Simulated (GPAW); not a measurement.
# TaC (Fm-3m): the C K absorption edge, part 2 of 3

How does the C K edge of TaC (Fm-3m) move when the bonds are compressed or stretched?

GPAW 26.7.0; X-ray absorption from dipole matrix elements to empty bands, plane-wave PAW LDA.

So far. Step 2 (Ground state of the crystal): The mesh shows no gap, so the system is treated as a metal and the core electron is put at the Fermi level (neutral cell).

The database entry behind the starting cell differs from later determinations by our own check (0.1 to 0.3 % short, probably kX units), so it need not match the best structure at ambient conditions.

## (4) Spectrum with XCH, C atom 2

The holes are 5.4 Å apart. In GPAW the data set carries the hole's charge, so charge=0 means a charged cell and charge=-1 a neutral one. The excited electron is kept in the cell, where it fills the lowest empty states and screens the hole. After the field has converged, empty bands are computed with the density fixed and the dipole matrix elements are summed.

The absorber has 6 Ta at 2.22 Å (octahedral, site symmetry m-3m).

xas.py reads:

```python
import numpy as np
from ase import Atoms
from ase.parallel import parprint, paropen
from gpaw import GPAW, PW, FermiDirac, Mixer, MixerDif, setup_paths
from gpaw.test import gen
setup_paths.insert(0, '.')
gen('C', name='fch1s', xcname='LDA', corehole=(1, 0, 1), write_xml=True)
from gpaw.mpi import world
world.barrier()

atoms = Atoms('Ta6C6',
    cell=[[2.223, 4.446, 2.223],
     [4.446, -2.223, -2.223],
     [-2.223, 4.446, -2.223]],
    scaled_positions=[[0, 0, 0],
     [0.5, 0.33333333, 0.16666667],
     [0, 0.66666667, 0.33333333],
     [0, 0.33333333, 0.66666667],
     [0.5, 0.66666667, 0.83333333],
     [0.5, 0, 0.5],
     [0.75, 0, 0.75],
     [0.25, 0.33333333, 0.91666667],
     [0.75, 0.66666667, 0.08333333],
     [0.75, 0.33333333, 0.41666667],
     [0.25, 0.66666667, 0.58333333],
     [0.25, 0, 0.25]],
    pbc=True)
atoms.calc = calc = GPAW(legacy_gpaw=True, mode=PW(430), xc='LDA', setups={6: 'fch1s'},
    kpts={'size': (4, 4, 4), 'gamma': True}, occupations=FermiDirac(0.1),
    charge=-1, mixer=Mixer(0.1, 5, 50), maxiter=150,
    convergence={'density': 0.0001}, txt='scf.txt')
energy = atoms.get_potential_energy() + calc.get_reference_energy()
ef = calc.get_fermi_level()
out = dict(energy=energy, fermi=ef, forces=atoms.get_forces().tolist())
parprint(f'all-electron energy {energy:.4f} eV, Fermi level {ef:.4f} eV')
ev = np.array([[calc.get_eigenvalues(k, s) for k in range(len(calc.get_ibz_k_points()))] for s in range(calc.get_number_of_spins())])
out['homo'], out['lumo'], out['counts'] = ev[ev < ef].max(), ev[ev > ef].min(), sorted(set((ev < ef).sum((0, 2)).tolist()))
out['filled'] = (ev[:, 0] < ef).sum(1).tolist()

from ase.units import Ha
from gpaw.xas import dipole_matrix_elements
nb = int(calc.get_number_of_electrons() / 2) + 111
top, nb = nb, nb + 8 + nb // 12
nscf = calc.fixed_density(kpts={'size': (5, 5, 5), 'gamma': True}, nbands=nb,
    convergence={'bands': top, 'eigenstates': 1e-5}, maxiter=60, txt='nscf.txt')
cell = atoms.cell.array
ops = [cell.T @ U.T @ np.linalg.inv(cell.T) for U in nscf.wfs.kd.symmetry.op_scc]
E = np.arange(-6, 34, 0.1)
fwhm = np.interp(E, [4, 25], [0.9, 3.5])
Y, X, zero, highest = 0, 0, 1e9, 1e9
for spin in range(nscf.get_number_of_spins()):
    wfs = nscf.wfs
    A = dipole_matrix_elements(wfs.setups[6])
    eps = np.zeros((wfs.kd.nibzkpts, nb))
    d = np.zeros((3, A.shape[1], wfs.kd.nibzkpts, nb), complex)
    for kpt in wfs.kpt_u:
        if kpt.s == spin and 6 in kpt.P_ani:
            eps[kpt.k] = kpt.eps_n * Ha
            d[:, :, kpt.k] = (kpt.weight * wfs.nspins / 2) ** 0.5 * np.inner(A, kpt.P_ani[6])
    world.sum(eps)
    world.sum(d)
    T = np.einsum('amkn,bmkn->abkn', d, d.conj()).real
    T = sum(np.einsum('ai,ijkn,bj->abkn', R, T, R) for R in ops) / len(ops)
    empty = eps > ef
    zero, highest = min(zero, eps[empty].min()), min(highest, eps[:, top - 1].min())
    lines = [(eps, T, empty)] if spin == 0 else lines + [(eps, T, empty)]
for eps, T, empty in lines:
    f = np.einsum('aakn->akn', T).reshape(3, -1)
    x = eps.ravel() - zero
    w = np.interp(x, E, fwhm) / 2.35482
    g = np.exp(-0.5 * ((E[:, None] - x) / w) ** 2) / (w * (2 * np.pi) ** 0.5)
    Y = Y + (f * empty.ravel()) @ g.T
    X = X + (f * ~empty.ravel()) @ g.T
out.update(E=E.round(2).tolist(), xas=Y.tolist(), xes=X.tolist(), zero=zero, valid=highest - zero, nk=len(eps), nb=nb)
for i in range(0, len(E), 10):
    parprint(f'{E[i]:7.2f}', *(f'{v:10.3e}' for v in Y[:, i]))
import json
with paropen('out.json', 'w') as f:
    json.dump(out, f)
```

Launch:

```sh
$ OMP_NUM_THREADS=1 mpirun -n 2 gpaw python xas.py
```

Numbers of over 12 decimals in the logs are rounded to 6 here.

The log of the run:

```text
Input parameters:
  charge: -1
  convergence: {density: 0.0001}
  kpts: {gamma: True,
         size: (4, 4, 4)}
  maxiter: 150
  mixer: {backend: pulay,
          beta: 0.1,
          method: separate,
          nmaxold: 5,
          weight: 50}
  mode: {ecut: 430.0,
         name: pw}
  occupations: {fixmagmom: False,
                name: fermi-dirac,
                width: 0.1}
  setups: {6: fch1s}

Initialize ...

[... PAW data sets ...]

Reference energy: -2549345.241717  # eV

Spin-paired calculation

[... convergence settings ...]
Symmetries present (total): 2
  [... symmetry matrices ...]

64 k-points: 4 x 4 x 4 Monkhorst-Pack grid + [1/8,1/8,1/8]
24 k-points in the irreducible part of the Brillouin zone
       k-points in crystal coordinates                weights
   0:     0.00000000    0.00000000    0.00000000          1/64
   1:     0.00000000    0.25000000   -0.25000000          4/64
   2:     0.00000000    0.25000000    0.00000000          2/64
   3:     0.00000000    0.25000000    0.50000000          2/64
   4:     0.00000000    0.50000000    0.00000000          1/64
   5:     0.00000000    0.50000000    0.25000000          4/64
   6:     0.00000000    0.50000000    0.50000000          2/64
   7:     0.25000000   -0.25000000    0.50000000          2/64
   8:     0.25000000    0.00000000    0.00000000          2/64
   9:     0.25000000    0.00000000    0.25000000          4/64
          ...
  23:     0.50000000    0.50000000    0.50000000          2/64

Wave functions: Plane wave expansion
  Cutoff energy: 430.000 eV
  Number of coefficients (min, max): 2652, 2687
  Pulay-stress correction: 0.000000 eV/Ang^3 (de/decut=0.000000)
  Using FFTW library
  Wavefunction extrapolation:
    Improved wavefunction reuse through dual PAW basis

Occupation numbers: Fermi-Dirac:
  width: 0.1000  # eV

Eigensolver
   Davidson(niter=2)

Densities:
  Coarse grid: 27*27*27 grid
  Fine grid: 54*54*54 grid
  Total Charge: 0.000000

Density mixing:
  Method: separate
  Backend: pulay
  Linear mixing parameter: 0.1
  old densities: 5
  Width of damping distribution: 1.1
  Damping of long wavelength oscillations: 50

[... Hamiltonian set-up ...]
Number of atoms: 12
Number of atomic orbitals: 102
Number of bands in calculation: 66
Number of valence electrons: 103
Bands to converge: occupied

... initialized

Initializing position-dependent things.

Density initialized from atomic densities
Creating initial wave functions:
  66 bands from LCAO basis set

            C
          Ta    C

         C    Ta    C
       Ta C     Ta

         Ta   C
             Ta

Atomic positions and initial magnetic moments

Positions:
   0 Ta     0.000000    0.000000    0.000000    ( 0.0000,  0.0000,  0.0000)
   1 Ta     2.223000    2.223000    0.000000    ( 0.0000,  0.0000,  0.0000)
   2 Ta     2.223000   -0.000000   -2.223000    ( 0.0000,  0.0000,  0.0000)
   3 Ta    -0.000000    2.223000   -2.223000    ( 0.0000,  0.0000,  0.0000)
   4 Ta     2.223000    4.446000   -2.223000    ( 0.0000,  0.0000,  0.0000)
   5 Ta     0.000000    4.446000    0.000000    ( 0.0000,  0.0000,  0.0000)
   6 C      0.000000    6.669000    0.000000    ( 0.0000,  0.0000,  0.0000)
   7 C     -0.000000    4.446000   -2.223000    ( 0.0000,  0.0000,  0.0000)
   8 C      4.446000    2.223000   -0.000000    ( 0.0000,  0.0000,  0.0000)
   9 C      2.223000    4.446000   -0.000000    ( 0.0000,  0.0000,  0.0000)
  10 C      2.223000    2.223000   -2.223000    ( 0.0000,  0.0000,  0.0000)
  11 C      0.000000    2.223000    0.000000    ( 0.0000,  0.0000,  0.0000)

Unit cell:
           periodic     x           y           z      points  spacing
  1. axis:    yes    2.223000    4.446000    2.223000    27     0.1901
  2. axis:    yes    4.446000   -2.223000   -2.223000    27     0.1747
  3. axis:    yes   -2.223000    4.446000   -2.223000    27     0.1670

  Lengths:   5.445216   5.445216   5.445216
  Angles:  120.000000  70.528779  99.594068

Effective grid spacing dv^(1/3) = 0.1885

iter:   1  -169.135677
iter:   2  -159.066387   -0.65  -0.92
iter:   3  -149.575963   +0.09  -1.03
iter:   4  -149.750063   -1.07  -1.46
iter:   5  -149.832463   -1.74  -1.48
iter:   6  -150.031281   -0.92  -1.55
iter:   7  -149.719375   -2.02  -1.99
iter:   8  -149.717111   -3.03  -2.48
iter:   9  -149.711150c  -3.14  -2.58
iter:  10  -149.709453c  -3.29  -2.98
iter:  11  -149.708674c  -4.25  -3.20
iter:  12  -149.708565c  -5.13  -3.43
iter:  13  -149.708517c  -5.36  -3.51
iter:  14  -149.708486c  -5.71  -3.64
iter:  15  -149.708520c  -5.89  -3.74
iter:  16  -149.708503c  -6.07  -3.97
iter:  17  -149.708489c  -6.67  -4.26c
iter:  18  -149.708489c  -6.97  -4.46c
iter:  19  -149.708492c  -7.61c -4.65c

Converged after 19 iterations.

Dipole moment: (0.000843, 0.105483, 0.000843) |e|*Ang

Energy contributions relative to reference atoms: (reference = -2549345.241717)

Kinetic:       +109.942935
Potential:     -120.485871
External:        +0.000000
XC:            -137.711823
Entropy (-ST):   -0.145526
Local:           -1.380970
SIC:             +0.000000
--------------------------
Free energy:   -149.781254
Extrapolated:  -149.708492

Showing only first 2 kpts
 Kpt  Band  Eigenvalues  Occupancy
  0    49     12.93735    1.99996
  0    50     12.98806    1.99994
  0    51     14.30551    0.12208
  0    52     14.45816    0.02786

  1    49     13.74608    1.89177
  1    50     13.87858    1.64578
  1    51     13.99215    1.19752
[...]
Fermi level: 14.03218

No gap
No difference between direct/indirect transitions

Forces in eV/Ang:
  0 Ta    0.01927    0.83324    0.01927
  1 Ta    0.07218    0.06305   -0.78467
  2 Ta   -0.07219   -0.06305    0.78467
  3 Ta    0.78467   -0.06305   -0.07219
  4 Ta   -0.78467    0.06305    0.07218
  5 Ta   -0.01927   -0.83323   -0.01927
  6 C    -0.00032   -0.00041   -0.00032
  7 C     0.07830    0.00009   -0.07817
  8 C     0.00378   -0.00009   -0.00392
  9 C    -0.00392   -0.00009    0.00378
 10 C    -0.07817    0.00009    0.07830
 11 C     0.00007    0.00009    0.00007
Scalar-relativistic atomic LDA calculation for C (Carbon, Z=6)
Core hole in 1s state (1s occupation: 1.0)
300 radial gridpoints.
|------------------------------------------------|
|------------------------------------------------|
[... the atom generator's iteration count ...]

Energy contributions:
-------------------------
Kinetic:      +26.191319
XC:            -3.250568
Potential:    -49.301465
-------------------------
Total:        -26.360713

state      eigenvalue         ekin         rmax
-----------------------------------------------
1s^1.0 :   -12.242791    17.075241        0.169
2s^2.0 :    -1.088966     2.357774        1.067
2p^2.0 :    -0.788324     2.200265        0.916
-----------------------------------------------
(units: Bohr and Hartree)

Generating PAW setup
Kinetic energy of the core from tauc = 17.083225
Cutoffs:
rc(s)=1.200
rc(p)=1.200
rc(d)=1.200
rc(vbar)=1.080
rc(comp)=1.200
rc(nct)=1.200

Kinetic energy of the core states: 17.075241
Charge: 1.0
Core electrons: 1.0
Valence electrons: 4.0
Pseudo-core charge: 0.009839
Shape function alpha=6.944
Pseudo-electron charge 3.948111
state    eigenvalue         norm
--------------------------------
2s(2) :    -1.088966     1.079442
*s    :    -0.088966
2p(2) :    -0.788324     0.889693
*p    :     0.211676
*d    :     0.000000
--------------------------------

Diagonalizing with gridspacing h=0.050

state   all-electron     PAW
-------------------------------
2s:      -1.088966    -1.089850
2p:      -0.788324    -0.789871
*d:                   -0.068511
*f:                   -0.014334
-------------------------------
all-electron energy -2549494.9502 eV, Fermi level 14.0322 eV
[...]
31.00  2.307e-04  2.290e-04  2.307e-04
  32.00  1.634e-04  1.584e-04  1.634e-04
  33.00  1.147e-04  1.107e-04  1.147e-04
```

It took 6.1 min on 2 MPI ranks of Arm Neoverse V1, shared host; peak memory 0.56 GiB.

The C K spectrum, C atom 2, excited-electron core hole (neutral cell) (energy from the lowest empty level; intensity scaled to a mean of 1 over the first 20 eV):

```
E (eV)  intensity
  -2.0       0.00
  -0.5       0.11
   1.0       1.13
   2.5       1.70
   4.0       0.86
   5.5       0.81
   7.0       1.29
   8.5       1.93
  10.0       1.54
  11.5       1.49
  13.0       0.89
  14.5       0.48
  16.0       0.44
  17.5       0.31
  19.0       0.19
  20.5       0.29
  22.0       0.31
  23.5       0.39
  25.0       0.55
  26.5       0.73
  28.0       1.08
  29.5       1.24
  31.0       0.94
```

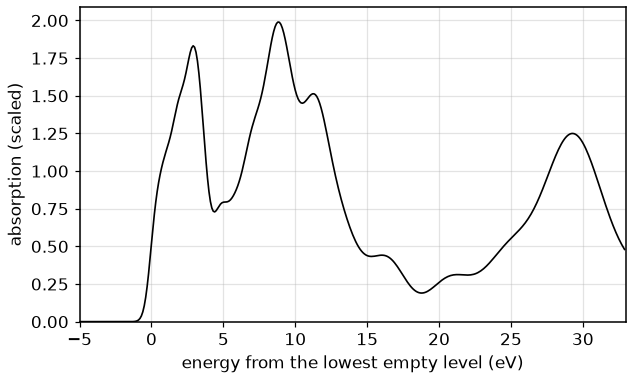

The C K edge, C atom 2, excited-electron core hole (neutral cell): main maxima at 2.9, 8.8 and 11.3 eV.

Main maxima below 24 eV (height): 2.9 eV (1.83), 8.8 eV (1.99) and 11.3 eV (1.51). A K edge sees empty p states; the first features are C p mixed into the empty d states of the Ta neighbours, and the broad ones above probably into the cations' higher empty bands.

The total-energy difference is 286.28 eV. One term is added: -6.67 eV, since the hole is spin-paired here and a spin-polarised one costs that much less in the free atom (computed apart). The photon energy is then 279.61 eV. The functional leaves an error in such absolute values: in the free atom LDA prices this hole 2.9 eV below PBE (computed apart), and PBE is itself good to a few eV.

## (5) Supercell without a hole, the energy reference

The cell changes for the next run, so it gets a reference energy of its own.

The cell differs from the one that the last finished run ended in (a 5.445 → 5.390 Å, b 5.445 → 5.390 Å, c 5.445 → 5.390 Å).

scf.py reads:

```python
import numpy as np
from ase import Atoms
from ase.parallel import parprint, paropen
from gpaw import GPAW, PW, FermiDirac, Mixer, MixerDif, setup_paths
from gpaw.test import gen
setup_paths.insert(0, '.')
gen('C', name='nch1s', xcname='LDA', corehole=(1, 0, 0), write_xml=True)
from gpaw.mpi import world
world.barrier()

atoms = Atoms('Ta6C6',
    cell=[[2.20054392, 4.40108784, 2.20054392],
     [4.40108784, -2.20054392, -2.20054392],
     [-2.20054392, 4.40108784, -2.20054392]],
    scaled_positions=[[0, 0, 0],
     [0.5, 0.33333333, 0.16666667],
     [0, 0.66666667, 0.33333333],
     [0, 0.33333333, 0.66666667],
     [0.5, 0.66666667, 0.83333333],
     [0.5, 0, 0.5],
     [0.75, 0, 0.75],
     [0.25, 0.33333333, 0.91666667],
     [0.75, 0.66666667, 0.08333333],
     [0.75, 0.33333333, 0.41666667],
     [0.25, 0.66666667, 0.58333333],
     [0.25, 0, 0.25]],
    pbc=True)
atoms.calc = calc = GPAW(legacy_gpaw=True, mode=PW(430), xc='LDA', setups={6: 'nch1s'},
    kpts={'size': (4, 4, 4), 'gamma': True}, occupations=FermiDirac(0.1),
    charge=0, mixer=Mixer(0.1, 5, 50), maxiter=150,
    convergence={'density': 0.0001}, txt='scf.txt')
energy = atoms.get_potential_energy() + calc.get_reference_energy()
ef = calc.get_fermi_level()
out = dict(energy=energy, fermi=ef, forces=atoms.get_forces().tolist())
parprint(f'all-electron energy {energy:.4f} eV, Fermi level {ef:.4f} eV')
ev = np.array([[calc.get_eigenvalues(k, s) for k in range(len(calc.get_ibz_k_points()))] for s in range(calc.get_number_of_spins())])
out['homo'], out['lumo'], out['counts'] = ev[ev < ef].max(), ev[ev > ef].min(), sorted(set((ev < ef).sum((0, 2)).tolist()))
out['filled'] = (ev[:, 0] < ef).sum(1).tolist()
import json
with paropen('out.json', 'w') as f:
    json.dump(out, f)
```

Launch:

```sh
$ OMP_NUM_THREADS=1 mpirun -n 2 gpaw python scf.py
```

The log of the run:

```text
Input parameters:
  convergence: {density: 0.0001}
  kpts: {gamma: True,
         size: (4, 4, 4)}
  maxiter: 150
  mixer: {backend: pulay,
          beta: 0.1,
          method: separate,
          nmaxold: 5,
          weight: 50}
  mode: {ecut: 430.0,
         name: pw}
  occupations: {fixmagmom: False,
                name: fermi-dirac,
                width: 0.1}
  setups: {6: nch1s}

Initialize ...

[...]
2s(2) :    -0.501207     1.045313
*s    :     0.498793
2p(2) :    -0.198967     0.954320
*p    :     0.801033
*d    :     0.000000
--------------------------------

Diagonalizing with gridspacing h=0.050

state   all-electron     PAW
-------------------------------
2s:      -0.501207    -0.501829
2p:      -0.198967    -0.199729
*d:                    0.045938
*f:                    0.074849
-------------------------------
all-electron energy -2549781.2999 eV, Fermi level 14.4001 eV
[key lines of the parts left out:]
Converged after 21 iterations.
Dipole moment: (-0.000000, 0.000000, 0.000000) |e|*Ang
Free energy:   -134.615887
Fermi level: 14.40013
```

The job ended after 1.7 min (2 MPI ranks; peak memory 0.3 GiB).

Reference energy: -2549781.300 eV with the cores included.

## (6) Spectrum with XCH, C atom 2

Shorter bonds are expected to push antibonding states and scattering resonances up, and longer ones down; the cell is scaled to test that.

Changed against the first core-hole run: volume scale from 1 to 0.97.

xas.py: that of step 4 with these lines changed.

```diff
@@ -11,5 +11,5 @@
 atoms = Atoms('Ta6C6',
-    cell=[[2.223, 4.446, 2.223],
-     [4.446, -2.223, -2.223],
-     [-2.223, 4.446, -2.223]],
+    cell=[[2.20054392, 4.40108784, 2.20054392],
+     [4.40108784, -2.20054392, -2.20054392],
+     [-2.20054392, 4.40108784, -2.20054392]],
     scaled_positions=[[0, 0, 0],
@@ -41,3 +41,3 @@
 from gpaw.xas import dipole_matrix_elements
-nb = int(calc.get_number_of_electrons() / 2) + 111
+nb = int(calc.get_number_of_electrons() / 2) + 109
 top, nb = nb, nb + 8 + nb // 12
```

Launch:

```sh
$ OMP_NUM_THREADS=1 mpirun -n 2 gpaw python xas.py
```

The log of the run:

```text
Input parameters:
  charge: -1
  convergence: {density: 0.0001}
  kpts: {gamma: True,
         size: (4, 4, 4)}
  maxiter: 150
  mixer: {backend: pulay,
          beta: 0.1,
          method: separate,
          nmaxold: 5,
          weight: 50}
  mode: {ecut: 430.0,
         name: pw}
  occupations: {fixmagmom: False,
                name: fermi-dirac,
                width: 0.1}
  setups: {6: fch1s}

Initialize ...

[...]
*p    :     0.211676
*d    :     0.000000
--------------------------------

Diagonalizing with gridspacing h=0.050

state   all-electron     PAW
-------------------------------
2s:      -1.088966    -1.089850
2p:      -0.788324    -0.789871
*d:                   -0.068511
*f:                   -0.014334
-------------------------------
all-electron energy -2549495.0659 eV, Fermi level 14.5267 eV
[...]
32.00  2.048e-04  2.017e-04  2.048e-04
  33.00  1.446e-04  1.396e-04  1.446e-04
[key lines of the parts left out:]
Converged after 19 iterations.
Dipole moment: (0.000235, 0.104901, 0.000235) |e|*Ang
Free energy:   -149.894965
Fermi level: 14.52668
```

Run time: 6 min. Hardware: 2 MPI ranks; peak memory 0.55 GiB; 12 min of CPU time.

```
E (eV)  first run  this run
  -2.0       0.00      0.00
  -1.0       0.01      0.01
   0.0       0.52      0.51
   1.0       1.13      1.09
   2.0       1.51      1.45
   3.0       1.82      1.80
   4.0       0.86      1.00
   5.0       0.79      0.75
   6.0       0.90      0.81
   7.0       1.29      1.14
   8.0       1.67      1.48
   9.0       1.97      1.95
  10.0       1.54      1.70
  11.0       1.50      1.43
  12.0       1.34      1.42
  13.0       0.89      1.04
  14.0       0.58      0.69
  15.0       0.44      0.47
  16.0       0.44      0.42
  17.0       0.38      0.41
  18.0       0.24      0.29
  19.0       0.19      0.19
  20.0       0.26      0.22
  21.0       0.31      0.29
  22.0       0.31      0.31
  23.0       0.34      0.32
  24.0       0.45      0.39
  25.0       0.55      0.49
  26.0       0.66      0.59
  27.0       0.83      0.71
  28.0       1.08      0.92
  29.0       1.24      1.15
  30.0       1.19      1.23
  31.0       0.94      1.10
  32.0       0.66      0.83
```

The scaled spectrum changes by 8 % r.m.s. The highest intensity below 16 eV goes from 8.8 eV (1.99) to 9.2 eV (1.97).

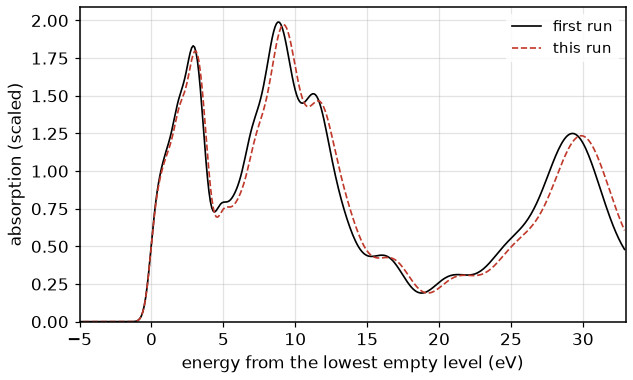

The effect of the change (volume scale from 1 to 0.97).

The photon energy of the zero moves by -0.05 eV.

## (7) Reference energy of the supercell

The cell changes for the next run, so it gets a reference energy of its own.

The cell differs from the one that the last finished run ended in (a 5.390 → 5.552 Å, b 5.390 → 5.552 Å, c 5.390 → 5.552 Å).

scf.py: that of step 5 with these lines changed.

```diff
@@ -11,5 +11,5 @@
 atoms = Atoms('Ta6C6',
-    cell=[[2.20054392, 4.40108784, 2.20054392],
-     [4.40108784, -2.20054392, -2.20054392],
-     [-2.20054392, 4.40108784, -2.20054392]],
+    cell=[[2.2665993, 4.53319861, 2.2665993],
+     [4.53319861, -2.2665993, -2.2665993],
+     [-2.2665993, 4.53319861, -2.2665993]],
     scaled_positions=[[0, 0, 0],
```

Launch:

```sh
$ OMP_NUM_THREADS=1 mpirun -n 2 gpaw python scf.py
```

The log of the run:

```text
Input parameters:
  convergence: {density: 0.0001}
  kpts: {gamma: True,
         size: (4, 4, 4)}
  maxiter: 150
  mixer: {backend: pulay,
          beta: 0.1,
          method: separate,
          nmaxold: 5,
          weight: 50}
  mode: {ecut: 430.0,
         name: pw}
  occupations: {fixmagmom: False,
                name: fermi-dirac,
                width: 0.1}
  setups: {6: nch1s}

Initialize ...

[...]
2s(2) :    -0.501207     1.045313
*s    :     0.498793
2p(2) :    -0.198967     0.954320
*p    :     0.801033
*d    :     0.000000
--------------------------------

Diagonalizing with gridspacing h=0.050

state   all-electron     PAW
-------------------------------
2s:      -0.501207    -0.501829
2p:      -0.198967    -0.199729
*d:                    0.045938
*f:                    0.074849
-------------------------------
all-electron energy -2549780.4040 eV, Fermi level 12.9954 eV
[key lines of the parts left out:]
Converged after 20 iterations.
Dipole moment: (0.000000, -0.000000, -0.000000) |e|*Ang
Free energy:   -133.726906
Fermi level: 12.99542
```

Run time: 2.4 min. Hardware: 2 MPI ranks; peak memory 0.34 GiB; 4.8 min of CPU time.

Reference energy: -2549780.404 eV with the cores included.

(Part 2 of 3 ends here.)

[Banner, clock and machine lines of the logs are left out without a mark of their own.]

[Logs are printed without paths, hosts, clocks, repeated set-up lines and the standing remarks that a program may print on its own settings, such as how far it seeks lower states.]

[Hosts, paths, dates, database ids (printed as entryN), source tags and the programs' standing remarks are cut or masked in the printed files.]

[Lists of maxima count a maximum above −3 eV only where it reaches 4 % of the highest in the window and stands out from its surroundings by 2 % of it (1.5 % where it reaches 55 %); shoulders and weaker maxima are passed over, and of the rest the first, up to two pre-edge ones and the few strongest are named.]
